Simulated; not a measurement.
# V_Be-P_C (−1) in a 81-atom cell of Be2C (Fm-3m)

Aim: the structure, spin and electronic states of V_Be-P_C in Be2C (Fm-3m) with charge −1. The model is a cell of 81 host atoms with 1 site emptied and P put on another atom's site.

Method: plane-wave PAW DFT, PBE; relaxation and single points of a defect supercell at fixed charge in a uniform background.

## 1. Set-up

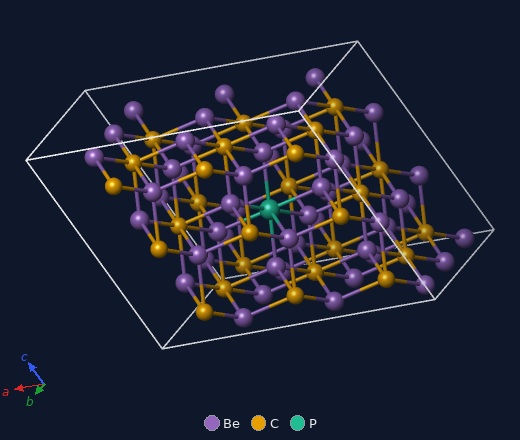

The cell as given, from a free direction (beryllium purple, carbon orange, phosphorus teal).

The cell holds 80 atoms: 53 Be, 26 C and 1 P. Cell: a = 9.182 Å, b = 9.182 Å, c = 9.182 Å, α = 60.0°, β = 60.0°, γ = 60.0°. It derives from Be2C (space group Fm-3m). Nearest the centre at fractional (0.375, 0.542, 0.375): P50 at 0.94 Å, Be13 at 1.79 Å, Be37 at 1.79 Å, Be10 at 1.79 Å, Be49 at 2.36 Å, Be46 at 2.36 Å, Be23 at 2.36 Å, C44 at 2.36 Å. The cell carries charge −1.

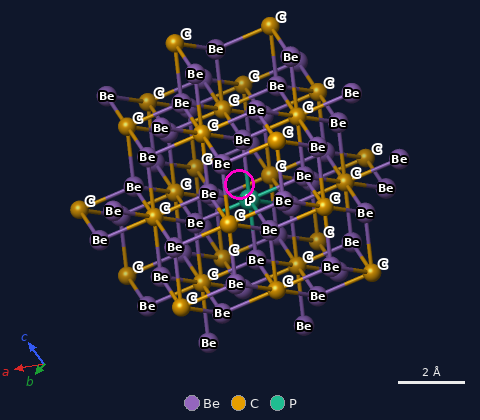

The atoms within 5 Å of the centre. A ring marks the centre wherever it is empty.

Coordinates:

```xyz
80
Lattice="0.0000 6.4926 6.4926 6.4926 0.0000 6.4926 6.4926 6.4926 0.0000" Properties=species:S:1:pos:R:3 pbc="T T T"
Be    3.2463    3.2463    3.2463
Be    1.0821    1.0821    1.0821
C     0.0000    0.0000    0.0000
Be    5.4105    5.4105    3.2463
Be    3.2463    3.2463    1.0821
C     2.1642    2.1642    0.0000
Be    7.5747    7.5747    3.2463
Be    5.4105    5.4105    1.0821
C     4.3284    4.3284    0.0000
Be    5.4105    3.2463    5.4105
Be    3.2463    1.0821    3.2463
C     2.1642    0.0000    2.1642
Be    7.5747    5.4105    5.4105
Be    5.4105    3.2463    3.2463
C     4.3284    2.1642    2.1642
Be    9.7389    7.5747    5.4105
Be    7.5747    5.4105    3.2463
C     6.4926    4.3284    2.1642
Be    7.5747    3.2463    7.5747
Be    5.4105    1.0821    5.4105
C     4.3284    0.0000    4.3284
Be    9.7389    5.4105    7.5747
Be    7.5747    3.2463    5.4105
C     6.4926    2.1642    4.3284
Be   11.9031    7.5747    7.5747
Be    9.7389    5.4105    5.4105
C     8.6568    4.3284    4.3284
Be    3.2463    5.4105    5.4105
Be    1.0821    3.2463    3.2463
C     0.0000    2.1642    2.1642
Be    5.4105    7.5747    5.4105
Be    3.2463    5.4105    3.2463
C     2.1642    4.3284    2.1642
Be    7.5747    9.7389    5.4105
Be    5.4105    7.5747    3.2463
C     4.3284    6.4926    2.1642
Be    5.4105    5.4105    7.5747
Be    3.2463    3.2463    5.4105
C     2.1642    2.1642    4.3284
Be    7.5747    7.5747    7.5747
C     4.3284    4.3284    4.3284
Be    9.7389    9.7389    7.5747
Be    7.5747    7.5747    5.4105
C     6.4926    6.4926    4.3284
Be    7.5747    5.4105    9.7389
Be    5.4105    3.2463    7.5747
C     4.3284    2.1642    6.4926
Be    9.7389    7.5747    9.7389
Be    7.5747    5.4105    7.5747
P     6.4926    4.3284    6.4926
Be   11.9031    9.7389    9.7389
Be    9.7389    7.5747    7.5747
C     8.6568    6.4926    6.4926
Be    3.2463    7.5747    7.5747
Be    1.0821    5.4105    5.4105
C     0.0000    4.3284    4.3284
Be    5.4105    9.7389    7.5747
Be    3.2463    7.5747    5.4105
C     2.1642    6.4926    4.3284
Be    7.5747   11.9031    7.5747
Be    5.4105    9.7389    5.4105
C     4.3284    8.6568    4.3284
Be    5.4105    7.5747    9.7389
Be    3.2463    5.4105    7.5747
C     2.1642    4.3284    6.4926
Be    7.5747    9.7389    9.7389
Be    5.4105    7.5747    7.5747
C     4.3284    6.4926    6.4926
Be    9.7389   11.9031    9.7389
Be    7.5747    9.7389    7.5747
C     6.4926    8.6568    6.4926
Be    7.5747    7.5747   11.9031
Be    5.4105    5.4105    9.7389
C     4.3284    4.3284    8.6568
Be    9.7389    9.7389   11.9031
Be    7.5747    7.5747    9.7389
C     6.4926    6.4926    8.6568
Be   11.9031   11.9031   11.9031
Be    9.7389    9.7389    9.7389
C     8.6568    8.6568    8.6568
```

Known beforehand: the electronic dielectric constant, 6.98, and the static one, 14.93, computed on the host (DFPT, PBE).

The cell's shortest repeat is 9.2 Å.

The run is spin-polarised, with the moment locked to 2 μB.

## 2. Geometry, PBE

Each atom starts 0.05 Å or so off its site in a random direction: a symmetric start keeps its symmetry, and would miss off-centre moves and Jahn–Teller distortions. Forces are taken at the zone centre alone. The cell holds 1 electron more than the neutral one, with a uniform background that keeps it neutral on the whole. The moment is locked at 2 μB to get this spin state; other moments, where tried, are runs of their own.

File qm1_M2.relax/input.yaml:

```yaml
crystal:
  lattice:
    - [0.0, 2.16419706, 2.16419706]
    - [2.16419706, 0.0, 2.16419706]
    - [2.16419706, 2.16419706, 0.0]
  atoms:
    - { symbol: Be, position: [0.75, 0.75, 0.75] }
    - { symbol: Be, position: [0.25, 0.25, 0.25] }
    - { symbol: C, position: [0.0, 0.0, 0.0] }
  supercell: [3, 3, 3]
  defects: [{ vacancy: 40 }, { substitution: { at: 50, symbol: P } }]
total_charge: -1
basis:
  ecutwfc: 420
  xc_grid: 2
hamiltonian:
  xc: pbe
kpoints:
  mp_grid: { grid: [1, 1, 1] }
magnetization:
  spin_polarized: true
  initial_magnetization: 2
  spin_locking: { lock_magnetization: hard }
scf:
  occupations: { method: fixed }
  max_iter: 60
output:
  forces: true
  charged_corrections:
    epsilon: 6.98
    static_epsilon: 14.93
    defect_position: [0.375, 0.541667, 0.375]
relax:
  f_tol: 0.02
  max_steps: 80
  random_displacement: { amplitude: 0.05, seed: 9411 }
checkpoint:
  write: "../qm1_M2.relax.run"
  compress: false
  write_wavefunctions: true
  write_every: 100000
```

Run with:

```
$ dft run input.yaml --threads 2 --pin off --max-ram 3768MiB --backend cpu --events-out ev --progress --plain --runs-dir out
```

Numbers of over 12 decimals in the logs are rounded to 6 here.

Output:

```text
[... repeated set-up lines and file paths are left out, and long positions are rounded to six places ...]
Engine: dft, aarch64-unknown-linux-gnu
Pseudopotentials: kind: paw
Pseudopotential: Be, paw, valence charge 2, recommended cutoff 420 eV (normal), Be.paw
Pseudopotential: C, paw, valence charge 4, recommended cutoff 420 eV (normal), C.paw
Pseudopotential: P, paw, valence charge 5, recommended cutoff 420 eV (normal), P.paw
Functional definition: PBE
  parameter kappa = 0.804
  parameter beta = 0.066725
  exchange = pbe_x(kappa = kappa, mu = beta*pi^2/3)
  correlation = pbe_c(beta = beta)
Crystal: 80 atoms, lattice volume = 547.374 Å³
Basis set: ecut = 420 eV, 10777 PW (Γ), exchange–correlation on 128×128×128 points (8 copies of the dense FFT grid, shifted against one another)
Bands: 189, of which v1, the nominal top of the filled ones, is band 108 counted from 1 (107 counted from 0)
Symmetry: 1 space group operations
k-points: 1
Non-local potential: Be, projectors of the file, l = 0: 2, l = 1: 2, l = 2: 1
Non-local potential: C, projectors of the file, l = 0: 2, l = 1: 2, l = 2: 1
Non-local potential: P, projectors of the file, l = 0: 2, l = 1: 2, l = 2: 2
PAW form: soft (Blöchl's): semilocal exchange-correlation on the pseudo side does not see the compensation charge
PAW one-centre angular grid: Be, 110 points (default); XC on 64 Gauss nodes
PAW one-centre angular grid: C, 110 points (default); XC on 64 Gauss nodes
PAW one-centre angular grid: P, 110 points (default); XC on 64 Gauss nodes
Initial density: superposition of atomic densities (chi_scale 0.1, normalization cell, long waves kept (reshape's long-wave potential 0.18 eV rms))
Starting moments: Σ|m| = 2 μB on 80 of 80 sites
Initial wavefunctions: pseudopotential atomic-orbital guess
Functional: x = pbe(κ = 0.804, μ = 0.219515), c = pbe(β = 0.066725)
SCF iter   1: F=—  HF=-12209.369779 eV  |F-HF|=—  |Δ(HF+E_count)|=         —  Δρ=5.20e-2 (↑5.20e-2 ↓5.04e-2)  dr2=7.63e1  dr2_m=5.74e-2  M=2.000 μB ∫|m|=2.001 μB  β_m=0.30  ethr=3.10e-3  ⟨swp⟩=5.0  Hψ=1436  notcnv=0  defer=152
preconditioner: auto → Resta (q_TF=auto, 2.337 Å⁻¹)  ε∞=3.7  [insulator: Δε(μ)=0.074 eV  Ē_g=14.236 eV  n_scr=112 (ndim 8)  ℏωp=23.3 eV  f_vac=0.000  ε∞_Penn≈3.7]
spin=Collinear: Resta preconditioning applied to the charge; magnetization (m = ρ↑ − ρ↓) channel mixes plain (no charge-response kernel on spin).
SCF iter   2: F=—  HF=-12192.811073 eV  |F-HF|=—  |Δ(HF+E_count)|=    1.66e1  Δρ=2.95e-2 (↑2.95e-2 ↓2.87e-2)  dr2=2.50e1  dr2_m=2.55e-2  M=2.000 μB ∫|m|=2.008 μB  β_m=0.49  ethr=3.10e-3  ⟨swp⟩=2.0  Hψ=606  notcnv=0  defer=153
SCF iter   3: F=—  HF=-12185.364533 eV  |F-HF|=—  |Δ(HF+E_count)|=    7.45e0  Δρ=8.22e-3 (↑7.87e-3 ↓8.22e-3)  dr2=1.20e0  dr2_m=2.59e-3  M=2.000 μB ∫|m|=2.066 μB  β_m=0.74  ethr=3.10e-3  ⟨swp⟩=3.0  Hψ=467  notcnv=0  defer=155
SCF iter   4: F=—  HF=-12185.251835 eV  |F-HF|=—  |Δ(HF+E_count)|=   1.13e-1  Δρ=1.42e-3 (↑1.24e-3 ↓1.42e-3)  dr2=5.61e-2  dr2_m=6.29e-4  M=2.000 μB ∫|m|=2.124 μB  β_m=0.73  ethr=5.57e-4  ⟨swp⟩=2.0  Hψ=398  notcnv=0  defer=158
SCF iter   5: F=—  HF=-12185.253312 eV  |F-HF|=—  |Δ(HF+E_count)|=   1.48e-3  Δρ=5.25e-4 (↑4.19e-4 ↓5.25e-4)  dr2=5.44e-3  dr2_m=1.01e-4  M=2.000 μB ∫|m|=2.130 μB  β_m=0.76  ethr=2.60e-5  ⟨swp⟩=3.0  Hψ=404  notcnv=0  defer=158
SCF iter   6: F=—  HF=-12185.255047 eV  |F-HF|=—  |Δ(HF+E_count)|=   1.73e-3  Δρ=2.64e-4 (↑1.72e-4 ↓2.64e-4)  dr2=1.25e-3  dr2_m=4.00e-5  M=2.000 μB ∫|m|=2.134 μB  β_m=0.73  ethr=2.52e-6  ⟨swp⟩=2.0  Hψ=550  notcnv=0  defer=158
SCF iter   7: F=—  HF=-12185.255127 eV  |F-HF|=—  |Δ(HF+E_count)|=   8.03e-5  Δρ=6.24e-5 (↑5.95e-5 ↓6.24e-5)  dr2=6.65e-5  dr2_m=1.69e-6  M=2.000 μB ∫|m|=2.134 μB  β_m=0.76  ethr=5.78e-7  ⟨swp⟩=2.0  Hψ=416  notcnv=0  defer=158
SCF iter   8: F=—  HF=-12185.255162 eV  |F-HF|=—  |Δ(HF+E_count)|=   3.52e-5  Δρ=1.95e-5 (↑1.95e-5 ↓1.82e-5)  dr2=7.43e-6  dr2_m=2.39e-7  M=2.000 μB ∫|m|=2.134 μB  β_m=0.77  ethr=4.63e-9  ⟨swp⟩=4.5  Hψ=944  notcnv=0
SCF iter   9: F=—  HF=-12185.255165 eV  |F-HF|=—  |Δ(HF+E_count)|=   2.60e-6  Δρ=9.09e-6 (↑9.09e-6 ↓5.57e-6)  dr2=1.21e-6  dr2_m=8.89e-8  M=2.000 μB ∫|m|=2.134 μB  β_m=0.82  ethr=3.44e-9  ⟨swp⟩=3.5  Hψ=791  notcnv=0
SCF iter  10: F=—  HF=-12185.255165 eV  |F-HF|=—  |Δ(HF+E_count)|=   3.95e-7  Δρ=4.70e-6 (↑4.70e-6 ↓2.08e-6)  dr2=2.87e-7  dr2_m=2.73e-8  M=2.000 μB ∫|m|=2.134 μB  β_m=0.91  ethr=5.60e-10  ⟨swp⟩=2.5  Hψ=680  notcnv=0
SCF iter  11: F=-12185.255165 eV  HF=-12185.255165 eV  |F-HF|=4.66e-8  |Δ(HF+E_count)|=   1.00e-7  Δρ=2.10e-6 (↑2.10e-6 ↓1.68e-6)  dr2=9.25e-8  dr2_m=5.16e-9  M=2.000 μB ∫|m|=2.134 μB  ethr=1.33e-10  ⟨swp⟩=2.0  Hψ=602  notcnv=0
SCF 1 converged in 11 iterations: F = -12185.255165 eV  dr2 = 9.25e-8
  greatest PAW one-centre occupation: 0.810 electrons in one spin orbital (limit 2), on the P atom at site 49 (counted from 0), in its partial waves of l = 0
relax step   1: F+E_penalty+E_count = -12185.25516518 eV  Δ(F+E_penalty+E_count) = +0.000e0 eV  max|allowed force component| = 3.397e0 eV/Å  Δτ_max = 0.0000 Å  (11 SCF iters, dr2 threshold 1.00e-5 eV, accepted)
[... the SCF cycles and remarks between the steps are left out from here to the last step ...]
relax step   2: F+E_penalty+E_count = -12188.11702429 eV  Δ(F+E_penalty+E_count) = -2.862e0 eV  max|allowed force component| = 1.787e0 eV/Å  Δτ_max = 0.1223 Å  (6 SCF iters, dr2 threshold 1.00e-4 eV, accepted)
relax step   3: F+E_penalty+E_count = -12189.38082380 eV  Δ(F+E_penalty+E_count) = -1.264e0 eV  max|allowed force component| = 4.345e-1 eV/Å  Δτ_max = 0.2000 Å  (8 SCF iters, dr2 threshold 1.00e-4 eV, accepted)
relax step   4: F+E_penalty+E_count = -12189.19748002 eV  Δ(F+E_penalty+E_count) = +1.833e-1 eV  max|allowed force component| = 6.386e-1 eV/Å  Δτ_max = 0.0623 Å  (7 SCF iters, dr2 threshold 1.18e-5 eV, rejected (line search))
relax step   5: F+E_penalty+E_count = -12189.49366697 eV  Δ(F+E_penalty+E_count) = -1.128e-1 eV  max|allowed force component| = 1.945e-1 eV/Å  Δτ_max = 0.0308 Å  (9 SCF iters, accepted)
relax step   6: F+E_penalty+E_count = -12189.30318465 eV  Δ(F+E_penalty+E_count) = +1.905e-1 eV  max|allowed force component| = 6.857e-1 eV/Å  Δτ_max = 0.1000 Å  (8 SCF iters, dr2 threshold 2.36e-6 eV, rejected (line search))
relax step   7: F+E_penalty+E_count = -12189.53602380 eV  Δ(F+E_penalty+E_count) = -4.236e-2 eV  max|allowed force component| = 7.955e-2 eV/Å  Δτ_max = 0.0364 Å  (9 SCF iters, accepted)
relax step   8: F+E_penalty+E_count = -12189.54144933 eV  Δ(F+E_penalty+E_count) = -5.426e-3 eV  max|allowed force component| = 1.385e-1 eV/Å  Δτ_max = 0.0280 Å  (8 SCF iters, dr2 threshold 1.06e-6 eV, accepted)
relax step   9: F+E_penalty+E_count = -12189.55050900 eV  Δ(F+E_penalty+E_count) = -9.060e-3 eV  max|allowed force component| = 5.395e-2 eV/Å  Δτ_max = 0.0113 Å  (6 SCF iters, dr2 threshold 3.21e-6 eV, accepted)
relax step  10: F+E_penalty+E_count = -12189.52580768 eV  Δ(F+E_penalty+E_count) = +2.470e-2 eV  max|allowed force component| = 2.152e-1 eV/Å  Δτ_max = 0.0353 Å  (8 SCF iters, dr2 threshold 4.42e-7 eV, rejected (line search))
relax step  11: F+E_penalty+E_count = -12189.55406790 eV  Δ(F+E_penalty+E_count) = -3.559e-3 eV  max|allowed force component| = 1.643e-2 eV/Å  Δτ_max = 0.0114 Å  (9 SCF iters, accepted)
SCF iter   1: F=—  HF=-12189.554106 eV  |F-HF|=—  |Δ(HF+E_count)|=         —  Δρ=1.71e-4 (↑1.71e-4 ↓1.68e-4)  dr2=1.10e-3  dr2_m=2.40e-5  M=2.000 μB ∫|m|=2.115 μB  β_m=0.30  ethr=2.99e-6  ⟨swp⟩=4.0  Hψ=706  notcnv=0  defer=158
SCF iter   2: F=—  HF=-12189.553953 eV  |F-HF|=—  |Δ(HF+E_count)|=   1.53e-4  Δρ=1.17e-4 (↑1.17e-4 ↓1.14e-4)  dr2=4.26e-4  dr2_m=1.43e-5  M=2.000 μB ∫|m|=2.115 μB  β_m=0.56  ethr=5.07e-7  ⟨swp⟩=1.0  Hψ=394  notcnv=0  defer=150
SCF iter   3: F=—  HF=-12189.553871 eV  |F-HF|=—  |Δ(HF+E_count)|=   8.21e-5  Δρ=2.81e-5 (↑2.81e-5 ↓2.38e-5)  dr2=1.27e-5  dr2_m=1.44e-6  M=2.000 μB ∫|m|=2.115 μB  β_m=0.71  ethr=1.97e-7  ⟨swp⟩=2.0  Hψ=390  notcnv=0  defer=150
SCF iter   4: F=—  HF=-12189.554269 eV  |F-HF|=—  |Δ(HF+E_count)|=   3.98e-4  Δρ=9.24e-6 (↑9.24e-6 ↓7.06e-6)  dr2=1.08e-6  dr2_m=1.32e-7  M=2.000 μB ∫|m|=2.115 μB  β_m=0.76  ethr=5.90e-9  ⟨swp⟩=2.0  Hψ=443  notcnv=0  defer=150
iter 5 did not close the SCF: its close was put off for a magnetic moment that had not settled (scf_convergence_deferred on its scf_iter line)
SCF iter   5: F=-12189.554269 eV  HF=-12189.554269 eV  |F-HF|=2.31e-8  |Δ(HF+E_count)|=   3.03e-7  Δρ=2.49e-6 (↑2.49e-6 ↓2.47e-6)  dr2=8.63e-8  dr2_m=1.20e-8  M=2.000 μB ∫|m|=2.115 μB  β_m=0.88  ethr=4.63e-11  ⟨swp⟩=2.0  Hψ=1046  notcnv=0
iter 6 did not close the SCF: its close was put off for a magnetic moment that had not settled (scf_convergence_deferred on its scf_iter line)
SCF iter   6: F=-12189.554269 eV  HF=-12189.554269 eV  |F-HF|=3.40e-9  |Δ(HF+E_count)|=   5.36e-8  Δρ=7.51e-7 (↑5.61e-7 ↓7.51e-7)  dr2=8.94e-9  dr2_m=5.52e-10  M=2.000 μB ∫|m|=2.115 μB  β_m=0.90  ethr=3.99e-11  ⟨swp⟩=1.0  Hψ=830  notcnv=0
SCF iter   7: F=-12189.554269 eV  HF=-12189.554269 eV  |F-HF|=1.12e-9  |Δ(HF+E_count)|=   1.34e-9  Δρ=2.60e-7 (↑2.15e-7 ↓2.60e-7)  dr2=1.62e-9  dr2_m=3.69e-11  M=2.000 μB ∫|m|=2.115 μB  ethr=4.14e-12  ⟨swp⟩=1.0  Hψ=825  notcnv=0
SCF 12 converged in 7 iterations: F = -12189.554269 eV  dr2 = 1.62e-9
relax step  12: F+E_penalty+E_count = -12189.55426920 eV  Δ(F+E_penalty+E_count) = -2.013e-4 eV  max|allowed force component| = 1.378e-2 eV/Å  Δτ_max = 0.0027 Å  (7 SCF iters, accepted)
NSCF: frozen V_eff on 1 k-points
the band table was solved once a step of the walk had ended and its energy, with any forces and stress, was formed, with the checks that follow a solve (2216 applications of the Hamiltonian). They found nothing against the state; [...]
SCF converged after 7 iterations
Stability checked in part: among states of this total moment the steps that led to this state did not find it unstable. No probe was made; neither looks for a lower state of another moment (fixed_total_moment; see scf.lower_state_search)
Magnetization: 2.0000 μB (109.0000 up, 107.0000 down)
Absolute magnetization: 2.1189 μB (∫|ρ↑−ρ↓|, with the PAW one-centre terms)
Spin contamination: 0.0018 ħ² per cell (⟨S²⟩ above its minimum at these occupations)
Per-site moments (μB) at R_I (Å): [(0.0027145, 0.722319), (0.00447759, 0.766038), (0.015218, 0.766038), [... 77 left out ...]
Free energy (F): -12189.554269 eV
Harris-Foulkes:  -12189.554269 eV  (|F-HF|=1.12e-9)
Internal energy: -12189.554269 eV  (E = F + TS)
E sigma→0 (E₀):  -12189.554269 eV
Fermi energy:    10.826730 (↑ 11.770669, ↓ 9.789418) eV
--- Per-component energies (eV) ---
  E_band       = 715.483171
  E_kinetic    = 3682.686724
  E_local      = -2383.192410  (includes V_loc(G=0)·N_el)
  E_nonlocal   = 955.146035
  E_hartree    = 757.711960
  E_xc         = -2421.445996
  E_vxc        = -2794.749369  (∫ρ·V_xc dr)
  E_paw        = -6310.382756  (= ΣΔE_a)
  E_vpaw       = -259.831886  (= ΣTr[D̂ρ^β])
  E_aug_tail   = 0.000193  (compensation charges beyond the density's cutoff)
  E_ewald      = -6470.078020
  E_smearing   = -0.000000  (= −TS)
  E_closure    = 0.000000  (closes the sum)
  E_deformation_potential = -19.594535  (in the stress; not in F)
  Σ components = -12189.554269   (vs F -12189.554269, Δ=0.00e0)
--- Forces (eV/Å), atoms counted from 1 ---
  atom   1  Be    -0.00081810     0.00189812    -0.00422855
  atom   2  Be     0.00011994    -0.00198560     0.00225315
  [... 7 atoms left out ...]
  atom  10  Be    -0.00203464    -0.00722054     0.00066547
  [... 2 atoms left out ...]
  atom  13  Be     0.00580288     0.00355253     0.00166944
  [... 9 atoms left out ...]
  atom  23  Be     0.00329529    -0.00600540     0.00306200
  [... 13 atoms left out ...]
  atom  37  Be     0.00038787     0.00278381     0.00396578
  [... 3 atoms left out ...]
  atom  41  C      0.00236295     0.00351726     0.00452503
  [... 2 atoms left out ...]
  atom  44  C     -0.00708759     0.00068264    -0.00305409
  [... 1 atom left out ...]
  atom  46  Be     0.00217399    -0.00731412     0.00180252
  [... 2 atoms left out ...]
  atom  49  Be    -0.00500567    -0.00880795    -0.00589104
  atom  50  P     -0.00142554     0.00047313     0.00242616
  [... 17 atoms left out ...]
  atom  68  C     -0.00283211     0.00003768    -0.01171483
  [... 12 atoms left out ...]
  max |Σ_I F_I| component: 7.97e-6 eV/Å
--- Charged-cell corrections in eV (Makov–Payne, q = -1.000 e, ε = 14.930) ---
  F (periodic)     = -12189.554269  (uncorrected; the corrections below are reported, never added to it)
  E_corr1          = +0.170271  (monopole, q²α_M/2εL)
  F Makov-Payne    = -12189.383998  (F + E_corr1; no measured alignment; for a localised charge, not one spread in a band: unchecked)
  no potential alignment in this run, which stands beside a crystal: run the host's input off dft write-host-input, and read the two finished runs by dft place-levels (neither reads a slab, a wire or a sheet, whose cell leaves a vacuum)
--- Band table (eV) ---
  k-point 0 ↑: bands = ["-5.4445", "-3.8294", "-3.8120", "-3.8073", [... 181 left out ...] "19.9050", "19.9810", "20.0034", "20.0200"]
  k-point 0 ↓: bands = ["-5.3881", "-3.7674", "-3.7591", "-3.7538", [... 181 left out ...] "19.9548", "20.0355", "20.0495", "20.0557"]
--- Relaxed structure (12 steps of the walk, 9 accepted, 0 SCFs on fresh bases) ---
  F+E_penalty+E_count = -12189.55426920 eV   max|allowed force component| = 1.378e-2 eV/Å
  atoms:
    - { symbol: Be, position: [0.250965, 0.248787, 0.248324] }
    - { symbol: Be, position: [0.082713, 0.081811, 0.082977] }
    [... 7 atoms left out ...]
    - { symbol: Be, position: [0.247001, 0.568176, 0.244348] }
    [... 2 atoms left out ...]
    - { symbol: Be, position: [0.246128, 0.567265, 0.608172] }
    [... 9 atoms left out ...]
    - { symbol: Be, position: [0.063386, 0.755108, 0.423490] }
    [... 13 atoms left out ...]
    - { symbol: Be, position: [0.610787, 0.568707, 0.242840] }
    [... 3 atoms left out ...]
    - { symbol: C, position: [0.327196, 0.327905, 0.326538] }
    [... 2 atoms left out ...]
    - { symbol: C, position: [0.326542, 0.328205, 0.684593] }
    [... 1 atom left out ...]
    - { symbol: Be, position: [0.421612, 0.755419, 0.064753] }
    [... 2 atoms left out ...]
    - { symbol: Be, position: [0.424598, 0.756264, 0.426351] }
    - { symbol: P, position: [0.338878, 0.652598, 0.338210] }
    [... 17 atoms left out ...]
    - { symbol: C, position: [0.684026, 0.329222, 0.325990] }
    [... 12 atoms left out ...]
```

Elapsed: 2.3 min, on 2 threads of Arm Neoverse V1, shared host; peak memory 0.97 GiB; 4.4 min of CPU time.

[end of part 1 of 2]

[Logs are printed without paths, hosts, clocks, repeated set-up lines and the standing remarks that a program may print on its own settings, such as how far it seeks lower states.]

[Hosts, paths, dates, database ids (printed as entryN), source tags and the programs' standing remarks are cut or masked in the printed files.]

[A defect's name tells the site on which it was built; relaxed atoms can leave that site.]

[For some hosts the program warned that the k-mesh of the response run may be too coarse for force constants and the static dielectric constant; such warnings are not shown here.]
